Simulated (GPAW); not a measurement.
## AlAs: optical spectrum from first principles

Wanted: where AlAs starts to absorb, how strongly, and its refractive index.

Method: DFT, LDA, plane-wave PAW (GPAW data sets), scalar-relativistic, RPA, optical limit, in GPAW 26.7.0.

## (1) Starting point

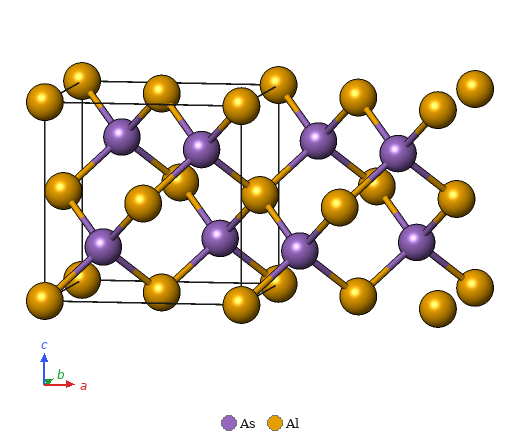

The starting structure, seen slightly off an axis (arsenic purple, aluminium orange). 2×1×1 cells are drawn. This picture shows the conventional cell, with its axes. Bonds to atoms that aren't drawn are left out. Some periodic images of atoms are drawn too.

Coordinates:

```cif
data_structure
_symmetry_space_group_name_H-M 'P 1'
_symmetry_Int_Tables_number 1
_cell_length_a 4.0028
_cell_length_b 4.0028
_cell_length_c 4.0028
_cell_angle_alpha 60.000
_cell_angle_beta 60.000
_cell_angle_gamma 60.000
_cell_volume 45.35
loop_
_atom_site_label
_atom_site_type_symbol
_atom_site_fract_x
_atom_site_fract_y
_atom_site_fract_z
_atom_site_occupancy
As1 As 0.75000 0.75000 0.75000 1
Al2 Al 0.00000 0.00000 0.00000 1
```

## (2) Dielectric function, RPA

Local fields let the induced charge screen the field inside the cell, which as a rule lowers ε, most along directions where the density is uneven.

The input, df.py:

```python
from gpaw.response.df import DielectricFunction

df = DielectricFunction('full.gpw', frequencies={'type': 'nonlinear', 'domega0': 0.03, 'omega2': 8},
                        ecut=50,
                        eta=0.15,
                        nbands=27,
                        txt='df.txt')
for direction in ['x', 'z']:
    df.get_dielectric_function(xc='RPA', direction=direction, filename=f'df_{direction}.csv')
```

The run is started by

```console
$ OMP_NUM_THREADS=1 python df.py
```

Numbers of over 12 decimals in the logs are rounded to 6 here.

What it wrote:

```text
Using integrator: PointIntegrator
NonLinearFrequencyDescriptor(from 0.000 to 47.611 eV, 459 points)
Nonperiodic BCs:  [False False False]
Using integrator: PointIntegrator
NonLinearFrequencyDescriptor(from 0.000 to 47.611 eV, 459 points)
Nonperiodic BCs:  [False False False]

Calculating chi0 body with:
    Ground state adapter containing:
    Number of spins: 1
    Number of kpoints: 1331
    Number of irreducible kpoints: 56
    Number of completely occupied states: 4
    Number of partially occupied states: 4

    Linear response parametrization:
    q_c: [0.0, 0.0, 0.0]
    Number of frequency points: 459
    Planewave cutoff: 50.0
    Number of bands: 27
    Number of planewaves: 27
    Broadening (eta): 0.15

Integrating chi0 body.

Symmetries of q_c:
    Direct symmetries (Uq -> q): 24
    Indirect symmetries (TUq -> q): 24
In total 48 allowed symmetries.

56 groups of equivalent kpoints. 95.792637% reduction.

Integral kind: spectral function

Calculating chi0 optical extensions with:
    Ground state adapter containing:
    Number of spins: 1
    Number of kpoints: 1331
    Number of irreducible kpoints: 56
    Number of completely occupied states: 4
    Number of partially occupied states: 4

    Linear response parametrization:
    Number of frequency points: 459
    Planewave cutoff: 50.0
    Number of bands: 27
    Number of planewaves: 27
    Broadening (eta): 0.15
Integrating chi0 head and wings.

Symmetries of q_c:
    Direct symmetries (Uq -> q): 24
    Indirect symmetries (TUq -> q): 24
In total 48 allowed symmetries.

56 groups of equivalent kpoints. 95.792637% reduction.

Integral kind: spectral function wings
```

Wall time 5.5 s (1 thread of Arm Neoverse V1, shared host); peak memory 0.21 GiB.

Read-outs, printed or worked out from the files:

* electronic dielectric constant ε∞, mean over x, y and z (by symmetry where fewer were run): 9.232
* main peak of Im epsilon, first axis: 4.172 eV

Some rows of df_x.csv (energy; Re and Im without local fields; Re and Im with them):

```text
0.000000, 10.304898, -0.000000, 9.232363, -0.000000
0.429336, 10.411603, 0.076405, 9.326330, 0.067337
0.878195, 10.775945, 0.174961, 9.647924, 0.154836
1.347938, 11.547979, 0.350839, 10.334347, 0.314835
1.840057, 12.830200, 1.249957, 11.454760, 1.192409
2.356191, 15.588623, 1.921425, 13.869504, 1.754803
2.898142, 17.141932, 8.795664, 15.044020, 8.039275
3.467895, 16.907917, 13.336794, 14.118531, 11.485989
4.067647, 10.688157, 27.068463, 10.459967, 21.391801
4.699832, -0.364215, 15.859060, 0.203624, 13.042982
5.367152, -5.820405, 13.556887, -3.789499, 11.835706
6.072622, -4.193160, 7.055905, -3.189080, 5.878589
6.819608, -3.815177, 5.147055, -2.644004, 4.637087
7.611886, -3.478093, 3.551628, -2.524187, 3.318361
8.453705, -2.584640, 2.101452, -2.016335, 2.075192
9.349861, -2.260833, 1.323727, -1.945095, 1.560430
10.305790, -1.738352, 0.858987, -1.554417, 1.098067
11.327680, -1.251523, 0.581118, -1.177044, 0.784248
12.422601, -0.741769, 0.395375, -0.676846, 0.474376
13.598673, -0.329706, 0.348781, -0.246950, 0.339322
```

Values under the direct gap are tails of Lorentzian lines. The Im ε, E ∥ x or z by photon energy; read off at these points:

```csv
photon energy (eV),"Im ε, E ∥ x or z"
0.0,0
1.0,0.186
2.0,1.09
3.0,8.33
4.0,19.2
4.2,23.3
5.0,13.6
6.0,5.81
7.0,4.78
8.0,2.83
9.0,2.15
10.0,1.69
11.0,0.995
12.0,0.630
13.0,0.423
```

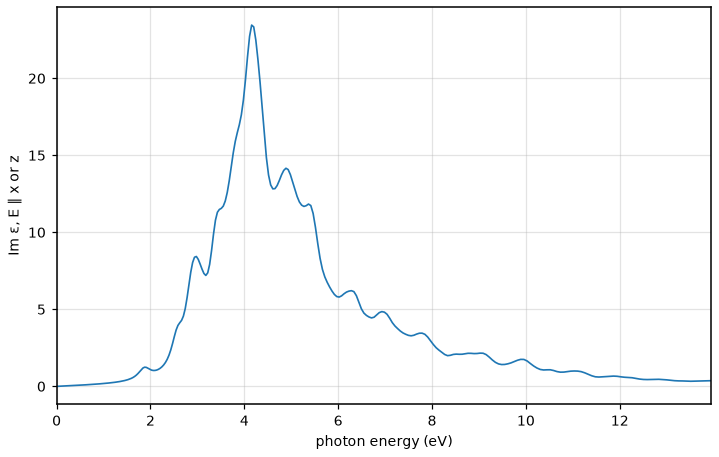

Im ε, E ∥ x or z, plotted against photon energy.

The Re ε, E ∥ x or z by photon energy:

```csv
photon energy (eV),"Re ε, E ∥ x or z"
0,9.23
1,9.78
2,11.6
3,13.5
4,11.8
5,-2.35
6,-3.56
7,-3.08
8,-3.00
9,-1.81
10,-1.65
11,-1.09
12,-0.790
13,-0.479
```

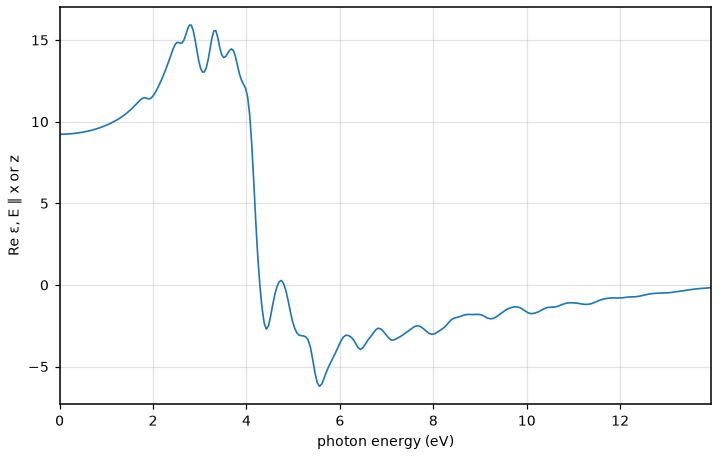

Re ε, E ∥ x or z, plotted against photon energy.

Values under the direct gap are tails of Lorentzian lines. Im ε, E ∥ x or z against photon energy; read off at these points:

```csv
photon energy (eV),without local fields,with local fields
0.0,0,0
1.0,0.209,0.186
2.0,1.16,1.09
3.0,9.06,8.33
4.0,24.5,19.2
4.2,27.5,23.3
5.0,15.6,13.6
6.0,6.82,5.81
7.0,4.95,4.78
8.0,2.52,2.83
9.0,1.96,2.15
10.0,1.28,1.69
11.0,0.818,0.995
12.0,0.527,0.630
13.0,0.369,0.423
```

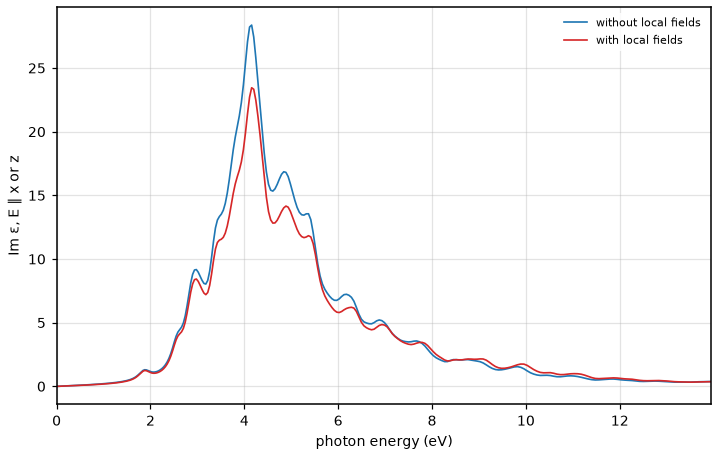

Im ε, E ∥ x or z against photon energy.

Values under the direct gap are tails of Lorentzian lines. The loss function −Im 1/ε at q → 0, E ∥ x or z by energy loss; read off at these points:

```csv
energy loss (eV),"loss function −Im 1/ε at q → 0, E ∥ x or z"
0,0
1,0.00194
2,0.00803
3,0.0332
4,0.0378
5,0.0716
6,0.125
7,0.148
8,0.166
9,0.272
10,0.302
11,0.455
12,0.617
13,1.04
```

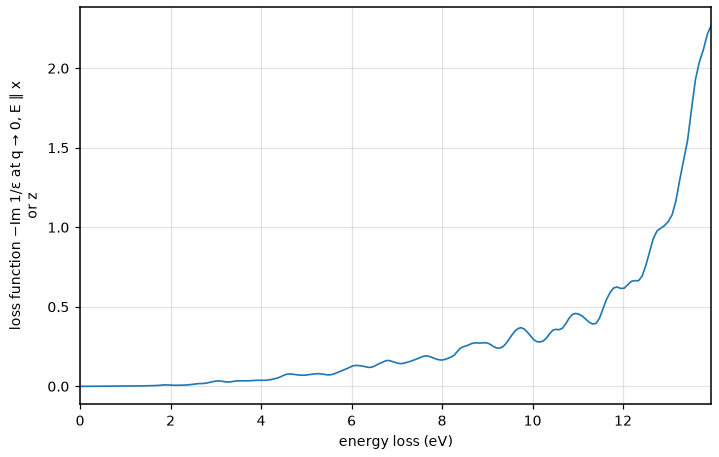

Loss function −Im 1/ε at q → 0, E ∥ x or z against energy loss.

Refractive index n and extinction k against photon energy:

```csv
photon energy (eV),n,k
0,3.04,0
1,3.13,0.0297
2,3.41,0.159
3,3.83,1.09
4,4.14,2.31
5,2.39,2.84
6,1.28,2.28
7,1.14,2.09
8,0.750,1.89
9,0.707,1.52
10,0.596,1.42
11,0.439,1.13
12,0.332,0.949
13,0.283,0.748
```

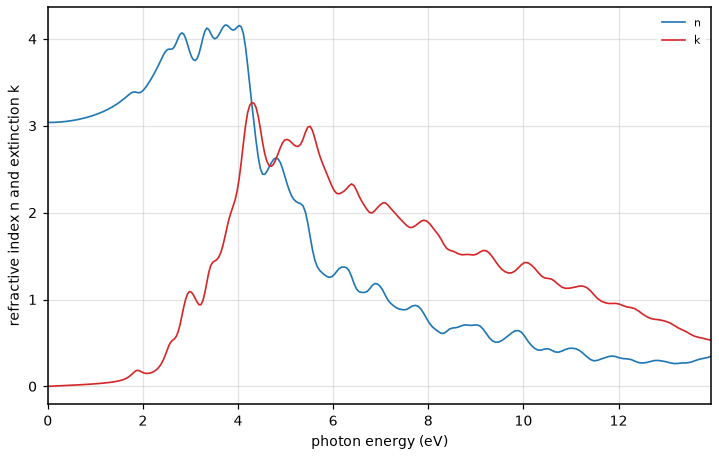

Refractive index n and extinction k against photon energy.

From ε follow the optical constants at some laser and lamp lines:

```csv
wavelength (nm),n,k,R (%),1/α
1550,3.09,0.022,26.2,5.6 µm
1064,3.16,0.037,27.0,2.3 µm
800,3.29,0.071,28.5,893 nm
450,4.03,0.659,37.3,54 nm
365,4.10,1.336,41.0,22 nm
308,4.15,2.401,48.6,10 nm
248,2.39,2.839,51.1,7.0 nm
```

Below the direct gap, k and the depth come from the tails of the Lorentzian lines, not from transitions.

Rows near the edge hang on the gap, which this functional as a rule makes too small, and phonon-assisted absorption is left out.

## (3) What came out

```yaml
electronic_dielectric_constant_eps_infinity_mean_over_x_y_and_z_by_symmetry_where_fewer_were_run_rpa: 9.23
main_peak_of_im_epsilon_first_axis: 4.17 eV
```

In words: At this level (LDA, RPA) AlAs has ε∞ = 9.23 and n = 3.09 at 1550 nm, and Im ε peaks at 4.2 eV. Local fields change the static value along x from 10.30 to 9.23 (-10 %). Distinct maxima of Im ε, read by a parabola through the highest points, lie at 2.97 eV (8.4), 4.17 eV (24) and 4.89 eV (14). Excitons and phonon-assisted transitions are missing; LDA gaps are as a rule too small, which pulls the onset down and ε∞ up. The sum runs over mesh points, so small or evenly spaced maxima can still be ripples of the mesh.

[Machine, clock and banner lines and Python warnings are left out of the logs.]

[Logs are printed without paths, hosts, clocks, repeated set-up lines and the standing remarks that a program may print on its own settings, such as how far it seeks lower states.]

[Hosts, paths, dates, database ids (printed as entryN), source tags and the programs' standing remarks are cut or masked in the printed files.]
